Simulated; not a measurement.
# Charge state +1 of Zn_Al in AlN (P6_3mc)

How does the lattice of AlN (P6_3mc) respond to Zn_Al at charge +1, and which states lie at the filling edge? The model is a cell of 72 host atoms with 1 Al taken out and 1 Zn put in.

Method: plane-wave PAW DFT, r2SCAN and HSE06; relaxation and single points of a defect supercell at fixed charge in a uniform background.

**1. The structure**

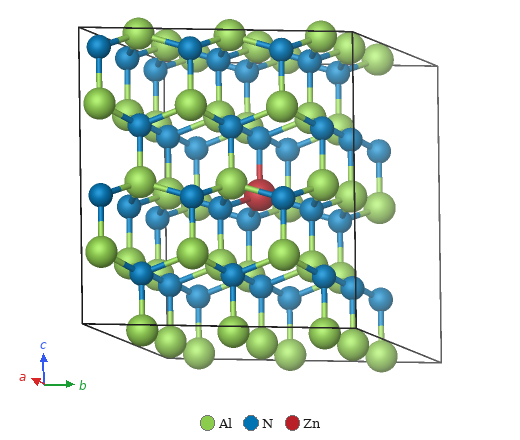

Start, viewed slightly off an axis; aluminium green, nitrogen blue, zinc red. Some periodic images of atoms are drawn too.

The cell holds 72 atoms: 35 Al, 36 N and 1 Zn. Its edges and angles: a = 9.320 Å, b = 9.320 Å, c = 9.956 Å, α = 90.0°, β = 90.0°, γ = 120.0°. It derives from AlN (space group P6_3mc). Nearest the centre at fractional (0.444, 0.556, 0.500): Zn34 at 0.00 Å, N11 at 1.89 Å, N43 at 1.89 Å, N35 at 1.89 Å, N40 at 1.90 Å, Al9 at 3.07 Å, Al13 at 3.07 Å, Al41 at 3.07 Å. The cell carries charge +1.

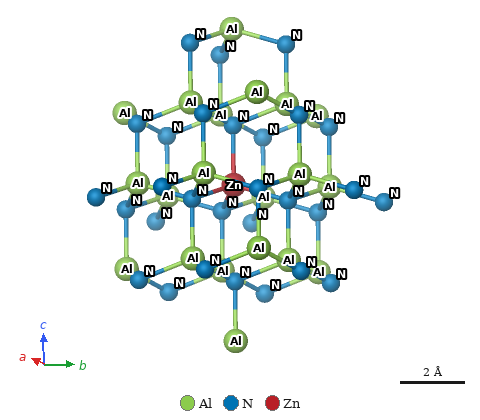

The atoms within 5 Å of the centre.

Structure file:

```xyz
72
Lattice="9.3196 0.0000 0.0000 -4.6598 8.0710 0.0000 0.0000 0.0000 9.9565" Properties=species:S:1:pos:R:3 pbc="T T T"
Al    1.5533    0.8968    2.4852
Al    0.0000    1.7936    4.9743
N     1.5533    0.8968    4.3848
N     0.0000    1.7936    1.8957
Al    1.5533    0.8968    7.4634
Al    0.0000    1.7936    9.9525
N     1.5533    0.8968    9.3631
N     0.0000    1.7936    6.8739
Al    0.0000    3.5871    2.4852
Al   -1.5533    4.4839    4.9743
N     0.0000    3.5871    4.3848
N    -1.5533    4.4839    1.8957
Al    0.0000    3.5871    7.4634
Al   -1.5533    4.4839    9.9525
N     0.0000    3.5871    9.3631
N    -1.5533    4.4839    6.8739
Al   -1.5533    6.2774    2.4852
Al   -3.1065    7.1742    4.9743
N    -1.5533    6.2774    4.3848
N    -3.1065    7.1742    1.8957
Al   -1.5533    6.2774    7.4634
Al   -3.1065    7.1742    9.9525
N    -1.5533    6.2774    9.3631
N    -3.1065    7.1742    6.8739
Al    4.6598    0.8968    2.4852
Al    3.1065    1.7936    4.9743
N     4.6598    0.8968    4.3848
N     3.1065    1.7936    1.8957
Al    4.6598    0.8968    7.4634
Al    3.1065    1.7936    9.9525
N     4.6598    0.8968    9.3631
N     3.1065    1.7936    6.8739
Al    3.1065    3.5871    2.4852
Zn    1.5533    4.4839    4.9743
N     3.1065    3.5871    4.3848
N     1.5533    4.4839    1.8957
Al    3.1065    3.5871    7.4634
Al    1.5533    4.4839    9.9525
N     3.1065    3.5871    9.3631
N     1.5533    4.4839    6.8739
Al    1.5533    6.2774    2.4852
Al    0.0000    7.1742    4.9743
N     1.5533    6.2774    4.3848
N     0.0000    7.1742    1.8957
Al    1.5533    6.2774    7.4634
Al    0.0000    7.1742    9.9525
N     1.5533    6.2774    9.3631
N     0.0000    7.1742    6.8739
Al    7.7663    0.8968    2.4852
Al    6.2130    1.7936    4.9743
N     7.7663    0.8968    4.3848
N     6.2130    1.7936    1.8957
Al    7.7663    0.8968    7.4634
Al    6.2130    1.7936    9.9525
N     7.7663    0.8968    9.3631
N     6.2130    1.7936    6.8739
Al    6.2130    3.5871    2.4852
Al    4.6598    4.4839    4.9743
N     6.2130    3.5871    4.3848
N     4.6598    4.4839    1.8957
Al    6.2130    3.5871    7.4634
Al    4.6598    4.4839    9.9525
N     6.2130    3.5871    9.3631
N     4.6598    4.4839    6.8739
Al    4.6598    6.2774    2.4852
Al    3.1065    7.1742    4.9743
N     4.6598    6.2774    4.3848
N     3.1065    7.1742    1.8957
Al    4.6598    6.2774    7.4634
Al    3.1065    7.1742    9.9525
N     4.6598    6.2774    9.3631
N     3.1065    7.1742    6.8739
```

Screening for the image-charge correction: ε∞ = (4.49, 4.49, 4.72), ε0 = (8.15, 8.15, 9.65), computed on the host (DFPT, PBEsol, on the r2SCAN cell), and a cell off the functional's own equilibrium shifts the ionic part.

The cell's shortest repeat is 9.3 Å.

**2. Relaxing the atoms, r2SCAN**

Each atom starts 0.05 Å or so off its site in a random direction: a symmetric start keeps its symmetry, and would miss off-centre moves and Jahn–Teller distortions. Forces are taken at one point at (¼, ¼, ¼). The cell holds 1 electron fewer than the neutral one, with a uniform background that keeps it neutral on the whole.

qp1.relax/input.yaml

```yaml
crystal:
  lattice:
    - [3.10652185, 3.0e-08, 0.0]
    - [-1.55326095, 2.69032682, 0.0]
    - [0.0, 0.0, 4.97823886]
  atoms:
    - { symbol: Al, position: [0.666667, 0.333333, 0.499203] }
    - { symbol: Al, position: [0.333333, 0.666667, 0.999203] }
    - { symbol: "N", position: [0.666667, 0.333333, 0.880797] }
    - { symbol: "N", position: [0.333333, 0.666667, 0.380797] }
  supercell: [3, 3, 2]
  defects: [{ substitution: { at: 33, symbol: Zn } }]
total_charge: 1
basis:
  ecutwfc: 500
  xc_grid: 2
hamiltonian:
  xc: r2scan
  pseudopotentials: { kind: paw, paw: { folder: soft_1 } }
kpoints:
  mp_grid: { grid: [1, 1, 1], shift: [0.25, 0.25, 0.25] }
scf:
  occupations: { method: fixed }
  max_iter: 60
output:
  forces: true
  charged_corrections:
    epsilon: [4.49, 4.49, 4.72]
    static_epsilon: [8.15, 8.15, 9.65]
    defect_position: [0.444444, 0.555556, 0.499602]
relax:
  f_tol: 0.02
  max_steps: 60
  random_displacement: { amplitude: 0.05, seed: 8899 }
checkpoint:
  write: "../qp1.relax.run"
  compress: false
  write_wavefunctions: true
  write_every: 100000
```

Launch:

```bash
> dft run input.yaml --threads 8 --pin off --max-ram 18841MiB --backend cpu --events-out ev --progress --plain --runs-dir out
```

Numbers of over 12 decimals in the logs are rounded to 6 here.

Output:

```text
[... repeated set-up lines and file paths are left out, and long positions are rounded to six places ...]
Engine: dft, aarch64-unknown-linux-gnu
Pseudopotentials: kind: paw
Pseudopotential: Al, paw, valence charge 3, recommended cutoff 500 eV (meta_gga), soft_1/Al.paw
Pseudopotential: N, paw, valence charge 5, recommended cutoff 500 eV (meta_gga), soft_1/N.paw
Pseudopotential: Zn, paw, valence charge 12, recommended cutoff 500 eV (meta_gga), soft_1/Zn.paw
Functional definition: r2SCAN
  parameter k0 = 0.174
  parameter k1 = 0.065
  parameter a1 = 4.9479
  exchange = r2scan_x(k0 = k0, k1 = k1, a1 = a1)
  correlation = r2scan_c
Crystal: 72 atoms, lattice volume = 748.907 Å³
Basis set: ecut = 500 eV, 18913 PW (Γ), exchange–correlation on 144×144×150 points (8 copies of the dense FFT grid, shifted against one another)
Bands: 220, of which v1, the nominal top of the filled ones, is band 148 counted from 1 (147 counted from 0)
Symmetry: 1 space group operations
k-points: 1
Non-local potential: Al, projectors of the file, l = 0: 2, l = 1: 2, l = 2: 1
Non-local potential: N, projectors of the file, l = 0: 2, l = 1: 2, l = 2: 1
Non-local potential: Zn, projectors of the file, l = 0: 2, l = 1: 2, l = 2: 3, l = 3: 1
PAW form: soft (Blöchl's): semilocal exchange-correlation on the pseudo side does not see the compensation charge
PAW frozen core: Al, regenerated for the run's functional (the file was generated under x = pbe(κ = 0.804, μ = 0.219515), c = pbe(β = 0.066725))
PAW frozen core: N, regenerated for the run's functional (the file was generated under x = pbe(κ = 0.804, μ = 0.219515), c = pbe(β = 0.066725))
PAW frozen core: Zn, regenerated for the run's functional (the file was generated under x = pbe(κ = 0.804, μ = 0.219515), c = pbe(β = 0.066725))
PAW one-centre angular grid: Al, 302 points (default); XC on 160 Gauss nodes
PAW one-centre angular grid: N, 302 points (default); XC on 160 Gauss nodes
PAW one-centre angular grid: Zn, 590 points (default); XC on 160 Gauss nodes
Initial density: superposition of atomic densities (chi_scale 0.1, normalization cell, long waves kept (reshape's long-wave potential 0.28 eV rms))
Initial wavefunctions: pseudopotential atomic-orbital guess
Functional: x = r2scan, c = r2scan; τ floored in thin density (d = 2e-4 eV/Å³)
SCF iter   1: F=—  HF=-36249.479983 eV  |F-HF|=—  |Δ(HF+E_count)|=         —  Δρ=1.37e-1  dr2=1.73e2  dr2_τ=1.89e1  ethr=3.10e-3  ⟨swp⟩=5.0  Hψ=708  notcnv=0  defer=69
preconditioner: auto → Resta (q_TF=auto, 2.337 Å⁻¹)  ε∞=3.3  [insulator: Δε(μ)=0.075 eV  Ē_g=15.292 eV  n_scr=162 (ndim 8)  ℏωp=23.3 eV  f_vac=0.000  ε∞_Penn≈3.3]
SCF iter   2: F=—  HF=-36208.029069 eV  |F-HF|=—  |Δ(HF+E_count)|=    4.15e1  Δρ=5.17e-2  dr2=1.68e1  dr2_τ=3.80e0  ethr=3.10e-3  ⟨swp⟩=4.0  Hψ=387  notcnv=0  defer=68
SCF iter   3: F=—  HF=-36212.224385 eV  |F-HF|=—  |Δ(HF+E_count)|=    4.20e0  Δρ=3.70e-2  dr2=1.06e1  dr2_τ=7.47e-1  ethr=3.10e-3  ⟨swp⟩=3.0  Hψ=382  notcnv=0  defer=68
SCF iter   4: F=—  HF=-36211.557646 eV  |F-HF|=—  |Δ(HF+E_count)|=   6.67e-1  Δρ=2.56e-2  dr2=5.55e0  dr2_τ=2.03e-1  ethr=3.10e-3  ⟨swp⟩=2.0  Hψ=342  notcnv=0  defer=68
SCF iter   5: F=—  HF=-36212.601713 eV  |F-HF|=—  |Δ(HF+E_count)|=    1.04e0  Δρ=2.76e-2  dr2=8.70e0  dr2_τ=5.91e-1  ethr=1.88e-3  ⟨swp⟩=3.0  Hψ=381  notcnv=0  defer=68
SCF iter   6: F=—  HF=-36211.500862 eV  |F-HF|=—  |Δ(HF+E_count)|=    1.10e0  Δρ=1.14e-2  dr2=1.29e0  dr2_τ=3.02e-2  ethr=1.88e-3  ⟨swp⟩=3.0  Hψ=232  notcnv=0  defer=69
SCF iter   7: F=—  HF=-36211.349880 eV  |F-HF|=—  |Δ(HF+E_count)|=   1.51e-1  Δρ=7.28e-3  dr2=4.79e-1  dr2_τ=1.22e-2  ethr=4.36e-4  ⟨swp⟩=3.0  Hψ=155  notcnv=0  defer=70
SCF iter   8: F=—  HF=-36211.294877 eV  |F-HF|=—  |Δ(HF+E_count)|=   5.50e-2  Δρ=3.54e-3  dr2=1.04e-1  dr2_τ=4.98e-3  ethr=1.62e-4  ⟨swp⟩=3.0  Hψ=156  notcnv=0  defer=70
SCF iter   9: F=—  HF=-36211.306608 eV  |F-HF|=—  |Δ(HF+E_count)|=   1.17e-2  Δρ=1.01e-2  dr2=9.69e-1  dr2_τ=2.78e-2  ethr=3.52e-5  ⟨swp⟩=2.0  Hψ=230  notcnv=0  defer=70  recentre
SCF iter  10: F=—  HF=-36211.299535 eV  |F-HF|=—  |Δ(HF+E_count)|=   7.07e-3  Δρ=4.72e-3  dr2=2.08e-1  dr2_τ=6.84e-3  ethr=3.52e-5  ⟨swp⟩=3.0  Hψ=157  notcnv=0  defer=70
SCF iter  11: F=—  HF=-36211.288544 eV  |F-HF|=—  |Δ(HF+E_count)|=   1.10e-2  Δρ=1.89e-3  dr2=3.63e-2  dr2_τ=1.16e-3  ethr=3.52e-5  ⟨swp⟩=2.0  Hψ=153  notcnv=0  defer=70
SCF iter  12: F=—  HF=-36211.287639 eV  |F-HF|=—  |Δ(HF+E_count)|=   9.04e-4  Δρ=1.65e-3  dr2=2.24e-2  dr2_τ=9.17e-4  ethr=1.23e-5  ⟨swp⟩=2.0  Hψ=154  notcnv=0  defer=70
SCF iter  13: F=—  HF=-36211.287586 eV  |F-HF|=—  |Δ(HF+E_count)|=   5.33e-5  Δρ=1.54e-3  dr2=2.30e-2  dr2_τ=3.78e-4  ethr=7.56e-6  ⟨swp⟩=1.0  Hψ=152  notcnv=0  defer=68
SCF iter  14: F=—  HF=-36211.286987 eV  |F-HF|=—  |Δ(HF+E_count)|=   5.99e-4  Δρ=9.57e-4  dr2=8.46e-3  dr2_τ=4.42e-4  ethr=7.56e-6  ⟨swp⟩=1.0  Hψ=152  notcnv=0  defer=68
SCF iter  15: F=—  HF=-36211.286405 eV  |F-HF|=—  |Δ(HF+E_count)|=   5.83e-4  Δρ=8.36e-4  dr2=6.84e-3  dr2_τ=4.37e-4  ethr=2.86e-6  ⟨swp⟩=1.0  Hψ=220  notcnv=0  defer=68
SCF iter  16: F=—  HF=-36211.286335 eV  |F-HF|=—  |Δ(HF+E_count)|=   7.03e-5  Δρ=5.94e-4  dr2=3.39e-3  dr2_τ=1.66e-5  ethr=2.31e-6  ⟨swp⟩=1.0  Hψ=152  notcnv=0  defer=68
SCF iter  17: F=—  HF=-36211.286288 eV  |F-HF|=—  |Δ(HF+E_count)|=   4.66e-5  Δρ=1.85e-4  dr2=3.19e-4  dr2_τ=1.57e-6  ethr=1.14e-6  ⟨swp⟩=1.0  Hψ=152  notcnv=0  defer=68
SCF iter  18: F=-36211.286284 eV  HF=-36211.286284 eV  |F-HF|=6.54e-7  |Δ(HF+E_count)|=   3.64e-6  Δρ=1.41e-5  dr2=1.24e-6  dr2_τ=2.84e-7  ethr=3.38e-9  ⟨swp⟩=3.0  Hψ=636  notcnv=0
SCF 1 converged in 18 iterations: F = -36211.286284 eV  dr2 = 1.24e-6
  greatest PAW one-centre occupation: 0.987 electrons in one spin orbital (limit 2), on the Zn atom at site 33 (counted from 0), in its partial waves of l = 2
relax step   1: F+E_penalty+E_count = -36211.28628377 eV  Δ(F+E_penalty+E_count) = +0.000e0 eV  max|allowed force component| = 2.592e0 eV/Å  Δτ_max = 0.0000 Å  (18 SCF iters, dr2 threshold 1.00e-5 eV, accepted)
[... the SCF cycles and remarks between the steps are left out from here to the last step ...]
relax step   2: F+E_penalty+E_count = -36212.93780703 eV  Δ(F+E_penalty+E_count) = -1.652e0 eV  max|allowed force component| = 1.314e0 eV/Å  Δτ_max = 0.0675 Å  (20 SCF iters, dr2 threshold 1.00e-4 eV, accepted)
relax step   3: F+E_penalty+E_count = -36213.44804976 eV  Δ(F+E_penalty+E_count) = -5.102e-1 eV  max|allowed force component| = 1.162e0 eV/Å  Δτ_max = 0.2000 Å  (13 SCF iters, dr2 threshold 1.00e-4 eV, accepted)
relax step   4: F+E_penalty+E_count = -36213.60999225 eV  Δ(F+E_penalty+E_count) = -1.619e-1 eV  max|allowed force component| = 2.213e-1 eV/Å  Δτ_max = 0.1430 Å  (16 SCF iters, dr2 threshold 1.00e-4 eV, accepted)
relax step   5: F+E_penalty+E_count = -36213.62325223 eV  Δ(F+E_penalty+E_count) = -1.326e-2 eV  max|allowed force component| = 4.994e-2 eV/Å  Δτ_max = 0.0279 Å  (11 SCF iters, dr2 threshold 3.06e-6 eV, accepted)
relax step   6: F+E_penalty+E_count = -36213.61851606 eV  Δ(F+E_penalty+E_count) = +4.736e-3 eV  max|allowed force component| = 2.470e-1 eV/Å  Δτ_max = 0.0236 Å  (15 SCF iters, rejected (line search))
relax step   7: F+E_penalty+E_count = -36213.62550402 eV  Δ(F+E_penalty+E_count) = -2.252e-3 eV  max|allowed force component| = 2.554e-2 eV/Å  Δτ_max = 0.0084 Å  (13 SCF iters, accepted)
SCF iter   1: F=—  HF=-36213.627555 eV  |F-HF|=—  |Δ(HF+E_count)|=         —  Δρ=2.10e-3  dr2=4.08e-2  dr2_τ=2.54e-3  ethr=4.31e-5  ⟨swp⟩=4.0  Hψ=281  notcnv=0  defer=70
SCF iter   2: F=—  HF=-36213.651544 eV  |F-HF|=—  |Δ(HF+E_count)|=   2.40e-2  Δρ=5.80e-3  dr2=3.40e-1  dr2_τ=1.81e-2  ethr=1.38e-5  ⟨swp⟩=2.0  Hψ=266  notcnv=0  defer=70  recentre
SCF iter   3: F=—  HF=-36213.626730 eV  |F-HF|=—  |Δ(HF+E_count)|=   2.48e-2  Δρ=8.67e-4  dr2=8.56e-3  dr2_τ=4.59e-4  ethr=1.38e-5  ⟨swp⟩=2.0  Hψ=263  notcnv=0  defer=70
SCF iter   4: F=—  HF=-36213.626371 eV  |F-HF|=—  |Δ(HF+E_count)|=   3.58e-4  Δρ=2.48e-4  dr2=6.41e-4  dr2_τ=2.52e-5  ethr=2.89e-6  ⟨swp⟩=1.0  Hψ=152  notcnv=0  defer=69
SCF iter   5: F=—  HF=-36213.626397 eV  |F-HF|=—  |Δ(HF+E_count)|=   2.53e-5  Δρ=4.34e-4  dr2=2.17e-3  dr2_τ=8.05e-5  ethr=2.17e-7  ⟨swp⟩=2.0  Hψ=156  notcnv=0  defer=68
SCF iter   6: F=—  HF=-36213.626330 eV  |F-HF|=—  |Δ(HF+E_count)|=   6.63e-5  Δρ=2.22e-4  dr2=5.07e-4  dr2_τ=2.90e-5  ethr=2.17e-7  ⟨swp⟩=2.0  Hψ=153  notcnv=0  defer=68
SCF iter   7: F=—  HF=-36213.626300 eV  |F-HF|=—  |Δ(HF+E_count)|=   2.98e-5  Δρ=5.61e-5  dr2=3.02e-5  dr2_τ=1.62e-6  ethr=1.71e-7  ⟨swp⟩=1.0  Hψ=152  notcnv=0  defer=68
SCF iter   8: F=—  HF=-36213.625786 eV  |F-HF|=—  |Δ(HF+E_count)|=   5.14e-4  Δρ=1.64e-5  dr2=1.40e-6  dr2_τ=1.21e-7  ethr=1.02e-8  ⟨swp⟩=1.0  Hψ=152  notcnv=0  defer=68
SCF iter   9: F=—  HF=-36213.625787 eV  |F-HF|=—  |Δ(HF+E_count)|=   1.66e-7  Δρ=6.26e-6  dr2=2.27e-7  dr2_τ=1.37e-8  ethr=4.72e-10  ⟨swp⟩=2.0  Hψ=263  notcnv=0  defer=68
SCF iter  10: F=—  HF=-36213.625787 eV  |F-HF|=—  |Δ(HF+E_count)|=   6.62e-8  Δρ=4.32e-6  dr2=1.78e-7  dr2_τ=7.25e-9  ethr=3.38e-11  ⟨swp⟩=4.0  Hψ=632  notcnv=0
SCF iter  11: F=-36213.625787 eV  HF=-36213.625787 eV  |F-HF|=1.53e-8  |Δ(HF+E_count)|=  6.55e-11  Δρ=1.71e-6  dr2=2.30e-8  dr2_τ=6.77e-10  ethr=3.38e-11  ⟨swp⟩=2.0  Hψ=502  notcnv=0
SCF 8 converged in 11 iterations: F = -36213.625787 eV  dr2 = 2.30e-8
relax step   8: F+E_penalty+E_count = -36213.62578665 eV  Δ(F+E_penalty+E_count) = -2.826e-4 eV  max|allowed force component| = 1.203e-2 eV/Å  Δτ_max = 0.0034 Å  (11 SCF iters, accepted)
NSCF: frozen V_eff on 1 k-points
the band table was solved once a step of the walk had ended and its energy, with any forces and stress, was formed, with the checks that follow a solve (1172 applications of the Hamiltonian). They found nothing against the state; [...]
iter 1 solved again at ethr=7.68e-12 eV; its pass at ethr=3.10e-3 eV (dr2=2.27e-8 eV) is discarded
SCF iter   1: F=—  HF=-36213.625787 eV  |F-HF|=—  |Δ(HF+E_count)|=         —  Δρ=1.71e-6  dr2=2.30e-8  dr2_τ=6.79e-10  ethr=7.68e-12  ⟨swp⟩=1.0  Hψ=610  notcnv=0
SCF iter   2: F=—  HF=-36213.625787 eV  |F-HF|=—  |Δ(HF+E_count)|=   2.45e-8  Δρ=9.41e-6  dr2=9.59e-7  dr2_τ=3.67e-8  ethr=7.68e-12  ⟨swp⟩=3.0  Hψ=484  notcnv=0  recentre
SCF iter   3: F=-36213.625787 eV  HF=-36213.625787 eV  |F-HF|=5.06e-9  |Δ(HF+E_count)|=   2.41e-8  Δρ=1.02e-6  dr2=8.49e-9  dr2_τ=3.76e-10  ethr=7.68e-12  ⟨swp⟩=2.0  Hψ=515  notcnv=0
SCF 9 converged in 3 iterations: F = -36213.625787 eV  dr2 = 8.49e-9
NSCF: frozen V_eff on 1 k-points
the band table was solved once a step of the walk had ended and its energy, with any forces and stress, was formed, with the checks that follow a solve (800 applications of the Hamiltonian). They found nothing against the state; [...]
SCF converged after 3 iterations
Free energy (F): -36213.625787 eV
Harris-Foulkes:  -36213.625787 eV  (|F-HF|=5.06e-9)
Internal energy: -36213.625787 eV  (E = F + TS)
E sigma→0 (E₀):  -36213.625787 eV
Fermi energy:    6.835718 eV
--- Per-component energies (eV) ---
  E_band       = 425.530980
  E_kinetic    = 5779.464367
  E_local      = -10044.096110  (includes V_loc(G=0)·N_el)
  E_nonlocal   = 2386.336622
  E_hartree    = 3817.980660
  E_xc         = -3488.734695
  E_vxc        = -4246.413075  (∫ρ·V_xc dr)
  E_paw        = -23216.575503  (= ΣΔE_a)
  E_vpaw       = -1312.849020  (= ΣTr[D̂ρ^β])
  E_aug_tail   = 0.000498  (compensation charges beyond the density's cutoff)
  E_vtau       = 227.126050  (kinetic-family band-sum trace: ∫τ·v_τ [+ j·A + Jᵃ·Aᵃ] dr)
  E_ewald      = -11444.650892
  E_core_change = -3.350733  (= ΣΔE_core)
  E_smearing   = -0.000000  (= −TS)
  E_closure    = -0.000000  (closes the sum)
  E_deformation_potential = 17.222695  (in the stress; not in F)
  Σ components = -36213.625787   (vs F -36213.625787, Δ=0.00e0)
--- Forces (eV/Å), atoms counted from 1 ---
  atom   1  Al    -0.00111949     0.00009659     0.00359795
  atom   2  Al     0.00259986    -0.00437230     0.01023801
  [... 6 atoms left out ...]
  atom   9  Al    -0.00214456    -0.00426100     0.00088082
  [... 1 atom left out ...]
  atom  11  N      0.00136868    -0.00363348    -0.00990620
  [... 1 atom left out ...]
  atom  13  Al    -0.00132487    -0.00148921     0.00883558
  [... 19 atoms left out ...]
  atom  33  Al    -0.00167454     0.00290030    -0.00211674
  atom  34  Zn     0.00827287     0.00511616    -0.00176528
  atom  35  N     -0.00659232    -0.00041515     0.00817805
  [... 4 atoms left out ...]
  atom  40  N      0.00536720    -0.00816156     0.00128562
  atom  41  Al    -0.00070564     0.00466229    -0.00030215
  [... 1 atom left out ...]
  atom  43  N      0.00313864    -0.00882098     0.00195668
  [... 1 atom left out ...]
  atom  45  Al    -0.00437715     0.00197494    -0.00662069
  [... 27 atoms left out ...]
  max |Σ_I F_I| component: 1.43e-3 eV/Å
--- Charged-cell corrections in eV (Makov–Payne, q = +1.000 e, ε = [8.150, 8.150, 9.650]) ---
  F (periodic)     = -36213.625787  (uncorrected; the corrections below are reported, never added to it)
  E_corr1          = +0.262777  (monopole, q²α_M/2ε̄L, of the cell on which ε is isotropic)
  F Makov-Payne    = -36213.363009  (F + E_corr1; no measured alignment; for a localised charge, not one spread in a band: unchecked)
  no potential alignment in this run, which stands beside a crystal: run the host's input off dft write-host-input, and read the two finished runs by dft place-levels (neither reads a slab, a wire or a sheet, whose cell leaves a vacuum)
--- Band table (eV) ---
  k-point 0: bands = ["-8.7337", "-8.4165", "-8.4088", "-8.2839", [... 212 left out ...] "17.8136", "17.8217", "17.8934", "17.9128"]
--- Relaxed structure (8 steps of the walk, 7 accepted, 0 SCFs on fresh bases) ---
  F+E_penalty+E_count = -36213.62578665 eV   max|allowed force component| = 1.203e-2 eV/Å
  atoms:
    - { symbol: Al, position: [0.221636, 0.110920, 0.249384] }
    - { symbol: Al, position: [0.110141, 0.221618, 0.498746] }
    [... 6 atoms left out ...]
    - { symbol: Al, position: [0.220498, 0.443625, 0.249206] }
    [... 1 atom left out ...]
    - { symbol: N, position: [0.211743, 0.439719, 0.438636] }
    [... 1 atom left out ...]
    - { symbol: Al, position: [0.219097, 0.442807, 0.747662] }
    [... 19 atoms left out ...]
    - { symbol: Al, position: [0.554174, 0.443330, 0.248647] }
    - { symbol: Zn, position: [0.442819, 0.555398, 0.496258] }
    - { symbol: N, position: [0.561439, 0.438123, 0.439935] }
    [... 4 atoms left out ...]
    - { symbol: N, position: [0.447837, 0.556792, 0.702045] }
    - { symbol: Al, position: [0.554595, 0.777260, 0.248691] }
    [... 1 atom left out ...]
    - { symbol: N, position: [0.561195, 0.790531, 0.439656] }
    [... 1 atom left out ...]
    - { symbol: Al, position: [0.558946, 0.782754, 0.749500] }
    [... 27 atoms left out ...]
```

The job ended after 79 s (8 threads of Arm Neoverse V2, shared host; peak memory 1.7 GiB).

[end of part 1 of 2]

[Logs are printed without paths, hosts, clocks, repeated set-up lines and the standing remarks that a program may print on its own settings, such as how far it seeks lower states.]

[Hosts, paths, dates, database ids (printed as entryN), source tags and the programs' standing remarks are cut or masked in the printed files.]

[A defect's name tells the site on which it was built; relaxed atoms can leave that site.]

[For some hosts the program warned that the k-mesh of the response run may be too coarse for force constants and the static dielectric constant; such warnings are not shown here.]
